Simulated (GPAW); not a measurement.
The calculation's input:

```
from ase import Atoms
from ase.dft.bandgap import bandgap
from ase.io import write
from ase.units import Bohr, GPa
from gpaw import GPAW, PW, setup_paths
from gpaw.elf import elf_from_dft_calculation

setup_paths.insert(0, '.')

atoms = Atoms(['Ni', 'Ni', 'Si', 'Si'],
              cell=[[2.94277066, 0.0, 0.0],
                    [0.0, 3.28032554, 0.0],
                    [0.0, 0.0, 4.67744676]],
              scaled_positions=[[0.5, 0.5, 0.34249559],
                                [0.0, 0.0, 0.65750441],
                                [0.5, 0.5, 0.84314316],
                                [0.0, 0.0, 0.15685684]],
              pbc=True)
atoms.set_initial_magnetic_moments([1.0, 1.0, 0.0, 0.0])

calc = GPAW(mode=PW(600),
            xc='PBEsol',
            kpts={'size': (9, 8, 6), 'gamma': True},
            occupations={'name': 'fermi-dirac', 'width': 0.05},
            nbands=36,
            convergence={'density': 1e-05, 'energy': 1e-05},
            maxiter=150,
            txt='gpaw.txt')
atoms.calc = calc
energy = atoms.get_potential_energy()
forces = atoms.get_forces()
stress = atoms.get_stress()
calc.write('gs.gpw')
write('result.traj', atoms)
print(f'Energy: {energy:.6f} eV')
print('Forces (eV/A):')
print(forces.round(4))
print('Stress (GPa):', (stress / GPa).round(3))
print('Moments:', calc.get_magnetic_moments().round(3))
print('Fermi level:', round(calc.get_fermi_level(), 4), 'eV')
print(f'Gap: {bandgap(calc)[0]:.4f} eV, direct: {bandgap(calc, direct=True)[0]:.4f} eV')

# fields on the real-space grid
write('density.cube', atoms, data=calc.get_pseudo_density() * Bohr**3)
write('potential.cube', atoms, data=calc.get_electrostatic_potential())
write('spin.cube', atoms, data=(calc.get_pseudo_density(spin=0) - calc.get_pseudo_density(spin=1)) * Bohr**3)
write('elf.cube', atoms, data=elf_from_dft_calculation(calc).data)
```

Command:

```sh
gpaw-setup -f PBEsol Ni Si
OMP_NUM_THREADS=1 python run.py
```

Below, planes, directions and counts refer to the conventional cell (a = 2.94 Å, b = 3.28 Å, c = 4.68 Å, α = 90.00°, β = 90.00°, γ = 90.00°).

Space group Pmmn; a structure from a database of computed crystals, not necessarily the ambient phase; computed pressure about 2 GPa in this cell; spin-polarised.

Computed with GPAW, Kohn-Sham DFT of a periodic cell, PBEsol, PAW data sets made by gpaw-setup for the functional.

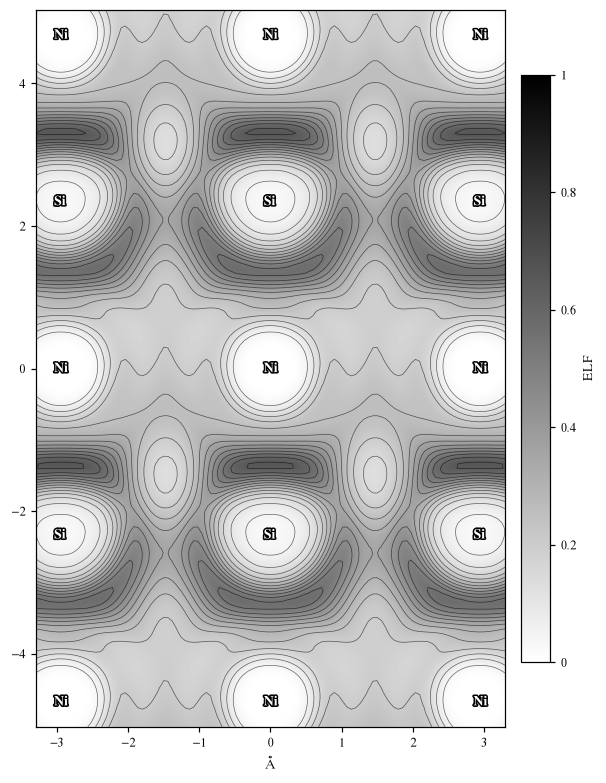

SiNi. Electron localisation function on the (010) plane of the conventional cell.

What does the map show?

Answer. The plane passes through Ni and Si nuclei.
Si–Ni (2.34 Å): the ELF peaks at about 0.55 in the valence shell of Si, 1.0 Å from its nucleus, and is about 0.45 at the midpoint.

The PBEsol single point behind this (4 atoms in its input) took 9 min on one thread of Intel Xeon at 2.5 GHz (Skylake/Cascade Lake). The host was shared with other jobs.
